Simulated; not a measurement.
# C3H10OTi: a spread of methods and bases

Aim: run C3H10OTi under a spread of inputs, and see what each costs and gives.

Method: the settings change from run to run; program: unnamed code, Gaussian basis.

## 1. The relaxed structure

The structure was relaxed beforehand with PBE0-D4 in a triple-zeta def2 set.

SMILES `[CH3][Ti]([CH3])([CH3])[OH]`, 15 atoms, charge 0, spin multiplicity 1.

Atoms are counted from 1 here; the program's logs count them from 0.

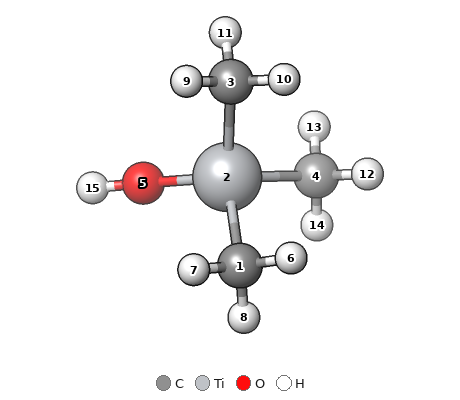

The geometry (carbon grey, titanium light grey, oxygen red, hydrogen white); atoms are numbered from 1 in the order of the file.

## 2. PBE0/6-31G*

Input file in.yaml:

```yaml
crystal:
  periodic: [false, false, false]
  atoms:
    - {symbol: C, position_ang: [-1.829934, 0.642469, 0.233595]}
    - {symbol: Ti, position_ang: [0.173921, 0.303712, -0.144377]}
    - {symbol: C, position_ang: [1.046864, -0.327263, 1.619938]}
    - {symbol: C, position_ang: [0.315451, -1.236978, -1.514146]}
    - {symbol: O, position_ang: [0.966890, 1.761212, -0.762065]}
    - {symbol: H, position_ang: [-2.265490, -0.269494, 0.659697]}
    - {symbol: H, position_ang: [-1.969267, 1.462862, 0.945017]}
    - {symbol: H, position_ang: [-2.363269, 0.886247, -0.691354]}
    - {symbol: H, position_ang: [0.943341, 0.431214, 2.403003]}
    - {symbol: H, position_ang: [0.545267, -1.244485, 1.951591]}
    - {symbol: H, position_ang: [2.111274, -0.540655, 1.477652]}
    - {symbol: H, position_ang: [-0.216200, -2.112353, -1.122513]}
    - {symbol: H, position_ang: [1.363037, -1.507322, -1.683742]}
    - {symbol: H, position_ang: [-0.130715, -0.951855, -2.472411]}
    - {symbol: H, position_ang: [1.287029, 2.651989, -0.870387]}
basis:
  gaussian: {orbitals: "6-31G*"}
hamiltonian: {xc: {name: PBE0}}
output: {forces: true}
```

On the command line:

```bash
$ dft run in.yaml --threads 4 --pin off --events-out ev --progress --plain --max-ram 11315MiB
```

Output (excerpt; [...] marks lines left out):

```text
Functional definition: PBE0
  name "PBE0"
  cite "Adamo & Barone, J. Chem. Phys. 110, 6158 (1999) doi:10.1063/1.478522"
  cite "Perdew, Burke & Ernzerhof, Phys. Rev. Lett. 77, 3865 (1996) doi:10.1103/PhysRevLett.77.3865"
  parent pbe
[...]
1240 factors; integrals over basis functions are off by at most 6.8e-4 eV
[...]
mean field -28423.64285115 eV, -1044.5496085427 hartree, gradient 4.8e-5 eV, S^2 0.000000; 0 other end points of the search recorded, 0 dependent functions left out
[...]
reference -28423.64292086 eV, -1044.5496111046 hartree; 29, 29 occupied and 87, 87 virtual orbitals, 1240 factors
Total energy: -28423.64292086 eV, -1044.5496111046 hartree
Atom 0 at    -1.829934     0.642469     0.233595 Å, force     0.190326    -0.038117    -0.033877 eV/Å
Atom 1 at     0.173921     0.303712    -0.144377 Å, force     0.171459     0.328139    -0.128328 eV/Å
Atom 2 at     1.046864    -0.327263     1.619938 Å, force    -0.087269     0.056284    -0.166826 eV/Å
Atom 3 at     0.315451    -1.236978    -1.514146 Å, force    -0.016690     0.142533     0.134712 eV/Å
Atom 4 at     0.966890     1.761212    -0.762065 Å, force    -0.248578    -0.601766     0.127275 eV/Å
Atom 5 at    -2.265490    -0.269494     0.659697 Å, force    -0.070421    -0.070137     0.043671 eV/Å
Atom 6 at    -1.969267     1.462862     0.945017 Å, force    -0.034767     0.071598     0.070530 eV/Å
Atom 7 at    -2.363269     0.886247    -0.691354 Å, force    -0.066934     0.018974    -0.077600 eV/Å
Atom 8 at     0.943341     0.431214     2.403003 Å, force    -0.004207     0.056271     0.088701 eV/Å
Atom 9 at     0.545267    -1.244485     1.951591 Å, force    -0.027290    -0.087819     0.057798 eV/Å
Atom 10 at     2.111274    -0.540655     1.477652 Å, force     0.099711    -0.030165     0.004142 eV/Å
Atom 11 at    -0.216200    -2.112353    -1.122513 Å, force    -0.044568    -0.099653     0.011591 eV/Å
Atom 12 at     1.363037    -1.507322    -1.683742 Å, force     0.091969    -0.040889    -0.025749 eV/Å
Atom 13 at    -0.130715    -0.951855    -2.472411 Å, force    -0.040138     0.007268    -0.096151 eV/Å
Atom 14 at     1.287029     2.651989    -0.870387 Å, force     0.087395     0.287478    -0.009890 eV/Å
Dipole moment:     0.082836     0.266906    -0.012864 e Å
```

Run time: 3.1 s. Hardware: 4 threads of Arm Neoverse V1, shared host.

Largest force 0.663 eV/Å, dipole 1.34 D.

## 3. wPBEh/def2-mTZVPP

in.yaml, as its differences from that of step 2:

```diff
@@ -19,4 +19,3 @@
 basis:
-  gaussian: {orbitals: "6-31G*"}
-hamiltonian: {xc: {name: PBE0}}
-output: {forces: true}
+  gaussian: {orbitals: def2-mTZVPP}
+hamiltonian: {xc: {name: wPBEh}}
```

Same command.

Output (excerpt; [...] marks lines left out):

```text
Functional definition: wPBEh
  name "wPBEh"
  cite "Heyd, Scuseria & Ernzerhof, J. Chem. Phys. 118, 8207 (2003) doi:10.1063/1.1564060"
  cite "Krukau, Vydrov, Izmaylov & Scuseria, J. Chem. Phys. 125, 224106 (2006) doi:10.1063/1.2404663"
  cite "Heyd & Scuseria, J. Chem. Phys. 120, 7274 (2004) doi:10.1063/1.1668634"
  cite "Ernzerhof & Perdew, J. Chem. Phys. 109, 3313 (1998) doi:10.1063/1.476928"
  cite "Perdew, Burke & Ernzerhof, Phys. Rev. Lett. 77, 3865 (1996) doi:10.1103/PhysRevLett.77.3865"
  parent pbe
[...]
1702 factors; their error is unknown
129 factors; integrals over basis functions are off by at most 2.3e-7 eV
[...]
mean field -28428.49151910 eV, -1044.7277938032 hartree, gradient 9.5e-6 eV, S^2 0.000000; 0 other end points of the search recorded, 0 dependent functions left out
reference -28428.49155997 eV, -1044.7277953053 hartree; 29, 29 occupied and 135, 135 virtual orbitals, 1702 factors
Total energy: -28428.49155997 eV, -1044.7277953053 hartree
```

Run time: 3 s. Hardware: 4 threads of Arm Neoverse V1, shared host.

## 4. B3LYP/def2-TZVPP

Set apart from the defaults: atoms shaken by 0.08 Å, a point charge of -1.00 e beside it, D3(BJ) dispersion.

Input file in.yaml:

```yaml
crystal:
  periodic: [false, false, false]
  atoms:
    - {symbol: C, position_ang: [-1.771462, 0.690788, 0.167997]}
    - {symbol: Ti, position_ang: [0.098407, 0.296265, -0.064816]}
    - {symbol: C, position_ang: [1.142947, -0.444624, 1.647472]}
    - {symbol: C, position_ang: [0.349616, -1.061670, -1.593669]}
    - {symbol: O, position_ang: [0.942908, 1.610617, -0.779605]}
    - {symbol: H, position_ang: [-2.142224, -0.422715, 0.647347]}
    - {symbol: H, position_ang: [-1.976893, 1.478757, 0.825923]}
    - {symbol: H, position_ang: [-2.398958, 0.804290, -0.724300]}
    - {symbol: H, position_ang: [1.035121, 0.481530, 2.378139]}
    - {symbol: H, position_ang: [0.718061, -1.193111, 1.708217]}
    - {symbol: H, position_ang: [2.151549, -0.453968, 1.469436]}
    - {symbol: H, position_ang: [-0.291874, -2.108826, -1.232195]}
    - {symbol: H, position_ang: [1.454458, -1.439315, -1.592463]}
    - {symbol: H, position_ang: [-0.086639, -0.996331, -2.575195]}
    - {symbol: H, position_ang: [1.293854, 2.590661, -0.891166]}
basis:
  gaussian: {orbitals: def2-TZVPP, point_charges: [{charge: -1.00, position_ang: [6.760, -0.871, -0.434]}]}
hamiltonian: {xc: {name: B3LYP}, dispersion: d3bj}
output: {forces: true}
```

Same command.

Output (excerpt; [...] marks lines left out):

```text
Functional definition: B3LYP
  name "B3LYP"
  cite "Stephens, Devlin, Chabalowski & Frisch, J. Phys. Chem. 98, 11623 (1994) doi:10.1021/j100096a001"
  cite "Becke, Phys. Rev. A 38, 3098 (1988) doi:10.1103/PhysRevA.38.3098"
  cite "Lee, Yang & Parr, Phys. Rev. B 37, 785 (1988) doi:10.1103/PhysRevB.37.785"
  cite "Vosko, Wilk & Nusair, Can. J. Phys. 58, 1200 (1980) doi:10.1139/p80-159"
[...]
1779 factors; their error is unknown
[...]
mean field -28437.49401700 eV, -1045.0586294990 hartree, gradient 1.5e-5 eV, S^2 0.000000; 0 other end points of the search recorded, 0 dependent functions left out
[...]
reference -28437.49434729 eV, -1045.0586416369 hartree; 29, 29 occupied and 299, 299 virtual orbitals, 1779 factors
Total energy: -28438.05434710 eV, -1045.0792212504 hartree
Atom 0 at    -1.771462     0.690788     0.167997 Å, force    -3.273383    -3.292183     0.213355 eV/Å
[...]
Atom 5 at    -2.142224    -0.422715     0.647347 Å, force     0.865152     2.841069    -0.863050 eV/Å
Atom 6 at    -1.976893     1.478757     0.825923 Å, force    -0.526075     1.026474     1.294472 eV/Å
Atom 7 at    -2.398958     0.804290    -0.724300 Å, force     0.219239     0.012869     0.040105 eV/Å
Atom 8 at     1.035121     0.481530     2.378139 Å, force    -0.440734    -2.296449    -0.841543 eV/Å
Atom 9 at     0.718061    -1.193111     1.708217 Å, force    -7.239834   -13.057060     2.341059 eV/Å
Atom 10 at     2.151549    -0.453968     1.469436 Å, force     2.445256    -0.539886    -0.638360 eV/Å
Atom 11 at    -0.291874    -2.108826    -1.232195 Å, force     1.598284     2.471953    -0.419616 eV/Å
Atom 12 at     1.454458    -1.439315    -1.592463 Å, force    -1.810084     0.828875    -0.254043 eV/Å
Atom 13 at    -0.086639    -0.996331    -2.575195 Å, force     0.297082     0.599484    -0.588476 eV/Å
Atom 14 at     1.293854     2.590661    -0.891166 Å, force    -1.118117    -3.485090     0.330619 eV/Å
Dipole moment:     0.170692     0.353304    -0.021753 e Å
```

It took 12 s on 4 threads of Arm Neoverse V1, shared host; peak memory 1.2 GiB.

Largest force 16.587 eV/Å, dipole 1.89 D.

## 5. r2SCANh/6-31G

This run has unrestricted orbitals, a point charge of 1.00 e beside it, D4 dispersion.

Input file in.yaml:

```yaml
crystal:
  periodic: [false, false, false]
  atoms:
    - {symbol: C, position_ang: [-1.829934, 0.642469, 0.233595]}
    - {symbol: Ti, position_ang: [0.173921, 0.303712, -0.144377]}
    - {symbol: C, position_ang: [1.046864, -0.327263, 1.619938]}
    - {symbol: C, position_ang: [0.315451, -1.236978, -1.514146]}
    - {symbol: O, position_ang: [0.966890, 1.761212, -0.762065]}
    - {symbol: H, position_ang: [-2.265490, -0.269494, 0.659697]}
    - {symbol: H, position_ang: [-1.969267, 1.462862, 0.945017]}
    - {symbol: H, position_ang: [-2.363269, 0.886247, -0.691354]}
    - {symbol: H, position_ang: [0.943341, 0.431214, 2.403003]}
    - {symbol: H, position_ang: [0.545267, -1.244485, 1.951591]}
    - {symbol: H, position_ang: [2.111274, -0.540655, 1.477652]}
    - {symbol: H, position_ang: [-0.216200, -2.112353, -1.122513]}
    - {symbol: H, position_ang: [1.363037, -1.507322, -1.683742]}
    - {symbol: H, position_ang: [-0.130715, -0.951855, -2.472411]}
    - {symbol: H, position_ang: [1.287029, 2.651989, -0.870387]}
basis:
  gaussian: {orbitals: 6-31G, point_charges: [{charge: 1.00, position_ang: [6.999, -0.454, -0.397]}]}
magnetization: {spin_polarized: true, initial_magnetization: 0}
hamiltonian: {xc: {name: r2SCANh}, dispersion: d4}
output: {forces: true}
```

Launched as before.

Output (excerpt; [...] marks lines left out):

```text
Functional definition: r2SCANh
  name "r2SCANh"
  cite "Bursch, Neugebauer, Ehlert & Grimme, J. Chem. Phys. 156, 134105 (2022) doi:10.1063/5.0086040"
  cite "Furness, Kaplan, Ning, Perdew & Sun, J. Phys. Chem. Lett. 11, 8208 (2020) doi:10.1021/acs.jpclett.0c02405"
  cite "Furness, Kaplan, Ning, Perdew & Sun, J. Phys. Chem. Lett. 11, 9248 (2020) doi:10.1021/acs.jpclett.0c03077"
  parent r2scan
[...]
1180 factors; integrals over basis functions are off by at most 3.0e-4 eV
[...]
mean field -28430.36420768 eV, -1044.7966138392 hartree, gradient 2.6e-5 eV, S^2 0.000000; 0 other end points of the search recorded, 0 dependent functions left out
[...]
reference -28430.36424583 eV, -1044.7966152413 hartree; 29, 29 occupied and 56, 56 virtual orbitals, 1180 factors
Total energy: -28430.44809535 eV, -1044.7996966543 hartree
[...]
Atom 5 at    -2.265490    -0.269494     0.659697 Å, force    -0.025740    -0.097612     0.041632 eV/Å
Atom 6 at    -1.969267     1.462862     0.945017 Å, force     0.007105     0.076132     0.063190 eV/Å
Atom 7 at    -2.363269     0.886247    -0.691354 Å, force    -0.020260     0.019009    -0.092985 eV/Å
Atom 8 at     0.943341     0.431214     2.403003 Å, force    -0.028715     0.067055     0.057673 eV/Å
Atom 9 at     0.545267    -1.244485     1.951591 Å, force    -0.040703    -0.071609     0.023308 eV/Å
Atom 10 at     2.111274    -0.540655     1.477652 Å, force     0.141055    -0.050254     0.000188 eV/Å
Atom 11 at    -0.216200    -2.112353    -1.122513 Å, force    -0.051796    -0.069286     0.036899 eV/Å
Atom 12 at     1.363037    -1.507322    -1.683742 Å, force     0.119803    -0.047844    -0.034630 eV/Å
Atom 13 at    -0.130715    -0.951855    -2.472411 Å, force    -0.042015     0.043947    -0.060518 eV/Å
Atom 14 at     1.287029     2.651989    -0.870387 Å, force     0.035572     0.390613    -0.149080 eV/Å
Dipole moment:    -0.120050     0.298444     0.006715 e Å
```

Run time: 7.5 s. Hardware: 4 threads of Arm Neoverse V1, shared host.

Largest force 0.518 eV/Å, dipole 1.55 D, ⟨S²⟩ 0.000.

## 6. PBE0-DH/cc-pVDZ

Set apart from the defaults: atoms shaken by 0.15 Å, a grid of angular degree 47.

Input file in.yaml:

```yaml
crystal:
  periodic: [false, false, false]
  atoms:
    - {symbol: C, position_ang: [-1.723814, 0.754285, 0.299680]}
    - {symbol: Ti, position_ang: [0.213555, -0.084346, -0.080317]}
    - {symbol: C, position_ang: [0.898151, -0.236424, 1.488946]}
    - {symbol: C, position_ang: [0.408975, -1.092560, -1.443366]}
    - {symbol: O, position_ang: [0.950155, 1.735665, -0.635724]}
    - {symbol: H, position_ang: [-1.944045, -0.022438, 0.825119]}
    - {symbol: H, position_ang: [-2.203574, 1.532135, 0.905236]}
    - {symbol: H, position_ang: [-2.568378, 1.082270, -0.804494]}
    - {symbol: H, position_ang: [0.818595, 0.661574, 2.310904]}
    - {symbol: H, position_ang: [0.572516, -1.396983, 1.977575]}
    - {symbol: H, position_ang: [2.105333, -0.738805, 1.440543]}
    - {symbol: H, position_ang: [-0.170679, -1.941093, -1.124199]}
    - {symbol: H, position_ang: [1.473608, -1.437469, -1.791301]}
    - {symbol: H, position_ang: [-0.228811, -0.884267, -2.268111]}
    - {symbol: H, position_ang: [1.312589, 2.791627, -0.708902]}
basis:
  gaussian: {orbitals: cc-pVDZ, final_grid: {core_spheres: 20, valence_spheres: 16, degree: 47}}
hamiltonian: {xc: {name: PBE0-DH}}
output: {forces: true}
```

Same command.

Output (excerpt; [...] marks lines left out):

```text
Functional definition: PBE0-DH
  name "PBE0-DH"
  cite "Brémond & Adamo, J. Chem. Phys. 135, 024106 (2011) doi:10.1063/1.3604569"
  cite "Perdew, Burke & Ernzerhof, Phys. Rev. Lett. 77, 3865 (1996) doi:10.1103/PhysRevLett.77.3865"
[...]
1426 factors; integrals over basis functions are off by at most 1.6e-3 eV
[...]
mean field -28411.93409195 eV, -1044.1193195784 hartree, gradient 3.4e-6 eV, S^2 0.000000; 0 other end points of the search recorded, 0 dependent functions left out
9 core orbitals not correlated: weight in the atoms' cores, before any rotation towards them, 1.000 or more for the frozen orbitals, at most 0.000 for the correlated occupied ones
reference -28411.93413863 eV, -1044.1193212940 hartree; 20, 20 occupied and 120, 120 virtual orbitals, 1426 factors
second order -35.88055553 eV of doubles, -0.00000000 eV of singles
[...]
Atom 5 at    -1.944045    -0.022438     0.825119 Å, force    -2.889728    -6.546166     3.243278 eV/Å
Atom 6 at    -2.203574     1.532135     0.905236 Å, force     1.124435     0.687729     0.304658 eV/Å
Atom 7 at    -2.568378     1.082270    -0.804494 Å, force     2.687633    -1.980097     3.153036 eV/Å
Atom 8 at     0.818595     0.661574     2.310904 Å, force     0.252479    -2.475868    -2.012547 eV/Å
Atom 9 at     0.572516    -1.396983     1.977575 Å, force     0.008897     3.226471    -1.057163 eV/Å
Atom 10 at     2.105333    -0.738805     1.440543 Å, force    -2.954057     2.093949     0.012196 eV/Å
Atom 11 at    -0.170679    -1.941093    -1.124199 Å, force    -0.187833    -1.566672     1.040587 eV/Å
Atom 12 at     1.473608    -1.437469    -1.791301 Å, force    -1.981067     0.445548     0.511896 eV/Å
Atom 13 at    -0.228811    -0.884267    -2.268111 Å, force    -0.332353     1.200244    -1.415173 eV/Å
Atom 14 at     1.312589     2.791627    -0.708902 Å, force    -1.829439    -5.294509     0.512311 eV/Å
Dipole moment:     0.201870    -0.626934     0.172427 e Å
```

It took 23 s on 4 threads of Arm Neoverse V1, shared host.

Largest force 14.703 eV/Å, dipole 3.27 D.

## 7. revPBE/cc-pVTZ

Set apart from the defaults: multiplicity 3, finite nuclei, a point charge of 2.00 e beside it, D3(BJ) dispersion.

Input file in.yaml:

```yaml
crystal:
  periodic: [false, false, false]
  atoms:
    - {symbol: C, position_ang: [-1.829934, 0.642469, 0.233595]}
    - {symbol: Ti, position_ang: [0.173921, 0.303712, -0.144377]}
    - {symbol: C, position_ang: [1.046864, -0.327263, 1.619938]}
    - {symbol: C, position_ang: [0.315451, -1.236978, -1.514146]}
    - {symbol: O, position_ang: [0.966890, 1.761212, -0.762065]}
    - {symbol: H, position_ang: [-2.265490, -0.269494, 0.659697]}
    - {symbol: H, position_ang: [-1.969267, 1.462862, 0.945017]}
    - {symbol: H, position_ang: [-2.363269, 0.886247, -0.691354]}
    - {symbol: H, position_ang: [0.943341, 0.431214, 2.403003]}
    - {symbol: H, position_ang: [0.545267, -1.244485, 1.951591]}
    - {symbol: H, position_ang: [2.111274, -0.540655, 1.477652]}
    - {symbol: H, position_ang: [-0.216200, -2.112353, -1.122513]}
    - {symbol: H, position_ang: [1.363037, -1.507322, -1.683742]}
    - {symbol: H, position_ang: [-0.130715, -0.951855, -2.472411]}
    - {symbol: H, position_ang: [1.287029, 2.651989, -0.870387]}
basis:
  gaussian: {orbitals: cc-pVTZ, nuclear_model: gaussian, point_charges: [{charge: 2.00, position_ang: [6.690, -0.337, 0.091]}]}
magnetization: {spin_polarized: true, initial_magnetization: 2}
hamiltonian: {xc: {name: revPBE}, dispersion: d3bj}
output: {forces: true}
```

The command is unchanged.

Output (excerpt; [...] marks lines left out):

```text
Functional definition: revPBE
  name "revPBE"
  cite "Zhang & Yang, Phys. Rev. Lett. 80, 890 (1998) doi:10.1103/PhysRevLett.80.890"
  cite "Perdew, Burke & Ernzerhof, Phys. Rev. Lett. 77, 3865 (1996) doi:10.1103/PhysRevLett.77.3865"
[...]
1766 factors; their error is unknown
[...]
mean field -28432.97106075 eV, -1044.8924139225 hartree, gradient 2.6e-6 eV, S^2 2.005001; 10 other end points of the search recorded, 0 dependent functions left out
[...]
reference -28432.97119176 eV, -1044.8924187370 hartree; 30, 28 occupied and 298, 300 virtual orbitals, 1766 factors
Total energy: -28433.70325423 eV, -1044.9193215367 hartree
Atom 0 at    -1.829934     0.642469     0.233595 Å, force    -2.911110     0.641919     0.454896 eV/Å
Atom 1 at     0.173921     0.303712    -0.144377 Å, force     0.966013    -0.080942     0.098711 eV/Å
[...]
Atom 5 at    -2.265490    -0.269494     0.659697 Å, force     0.413950    -0.370374     0.047548 eV/Å
Atom 6 at    -1.969267     1.462862     0.945017 Å, force     0.391404     0.191895     0.169576 eV/Å
Atom 7 at    -2.363269     0.886247    -0.691354 Å, force     0.250595     0.032905    -0.416257 eV/Å
Atom 8 at     0.943341     0.431214     2.403003 Å, force    -0.052154     0.208687     0.046155 eV/Å
Atom 9 at     0.545267    -1.244485     1.951591 Å, force    -0.035264    -0.175587     0.033873 eV/Å
Atom 10 at     2.111274    -0.540655     1.477652 Å, force     0.638361    -0.119819    -0.143988 eV/Å
Atom 11 at    -0.216200    -2.112353    -1.122513 Å, force    -0.146884    -0.156548     0.180618 eV/Å
Atom 12 at     1.363037    -1.507322    -1.683742 Å, force     0.214181     0.027798     0.046049 eV/Å
Atom 13 at    -0.130715    -0.951855    -2.472411 Å, force    -0.110771     0.264474    -0.099347 eV/Å
Atom 14 at     1.287029     2.651989    -0.870387 Å, force     0.100973     0.652339     0.009472 eV/Å
Dipole moment:    -1.360896     0.228155    -0.060811 e Å
```

It took 2 min on 4 threads of Arm Neoverse V1, shared host; peak memory 1.7 GiB.

Largest force 3.016 eV/Å, dipole 6.63 D, ⟨S²⟩ 2.005.

## 8. BHLYP/def2-mTZVPP

Set apart from the defaults: the search for lower states set to light.

in.yaml, as its differences from that of step 7:

```diff
@@ -19,5 +19,5 @@
 basis:
-  gaussian: {orbitals: cc-pVTZ, nuclear_model: gaussian, point_charges: [{charge: 2.00, position_ang: [6.690, -0.337, 0.091]}]}
-magnetization: {spin_polarized: true, initial_magnetization: 2}
-hamiltonian: {xc: {name: revPBE}, dispersion: d3bj}
+  gaussian: {orbitals: def2-mTZVPP}
+hamiltonian: {xc: {name: BHLYP}}
+scf: {lower_state_search: light}
 output: {forces: true}
```

Launched as before.

Output (excerpt; [...] marks lines left out):

```text
Functional definition: BHLYP
  name "BHLYP"
  cite "Becke, J. Chem. Phys. 98, 1372 (1993) doi:10.1063/1.464304"
  cite "Becke, Phys. Rev. A 38, 3098 (1988) doi:10.1103/PhysRevA.38.3098"
  cite "Lee, Yang & Parr, Phys. Rev. B 37, 785 (1988) doi:10.1103/PhysRevB.37.785"
[...]
1574 factors; integrals over basis functions are off by at most 1.3e-3 eV
[...]
mean field -28434.76756760 eV, -1044.9584343317 hartree, gradient 1.1e-5 eV, S^2 0.000000; 0 other end points of the search recorded, 0 dependent functions left out
[...]
reference -28434.76776642 eV, -1044.9584416381 hartree; 29, 29 occupied and 135, 135 virtual orbitals, 1574 factors
Total energy: -28434.76776642 eV, -1044.9584416381 hartree
Atom 0 at    -1.829934     0.642469     0.233595 Å, force    -0.272608    -0.012182     0.066150 eV/Å
[...]
Atom 5 at    -2.265490    -0.269494     0.659697 Å, force     0.052539     0.235980    -0.095629 eV/Å
Atom 6 at    -1.969267     1.462862     0.945017 Å, force     0.013716    -0.193751    -0.164494 eV/Å
Atom 7 at    -2.363269     0.886247    -0.691354 Å, force     0.103741    -0.055884     0.225450 eV/Å
Atom 8 at     0.943341     0.431214     2.403003 Å, force     0.032802    -0.189628    -0.167574 eV/Å
Atom 9 at     0.545267    -1.244485     1.951591 Å, force     0.149395     0.210145    -0.033662 eV/Å
Atom 10 at     2.111274    -0.540655     1.477652 Å, force    -0.245589     0.042192     0.052185 eV/Å
Atom 11 at    -0.216200    -2.112353    -1.122513 Å, force     0.135627     0.174563    -0.135298 eV/Å
Atom 12 at     1.363037    -1.507322    -1.683742 Å, force    -0.248807     0.042875     0.025905 eV/Å
Atom 13 at    -0.130715    -0.951855    -2.472411 Å, force     0.104658    -0.087135     0.214142 eV/Å
Atom 14 at     1.287029     2.651989    -0.870387 Å, force    -0.166927    -0.393312     0.088026 eV/Å
Dipole moment:     0.063275     0.219822    -0.002890 e Å
```

Run time: 4.3 s. Hardware: 4 threads of Arm Neoverse V1, shared host.

Largest force 0.737 eV/Å, dipole 1.10 D.

(Part 1 of 2 ends here.)
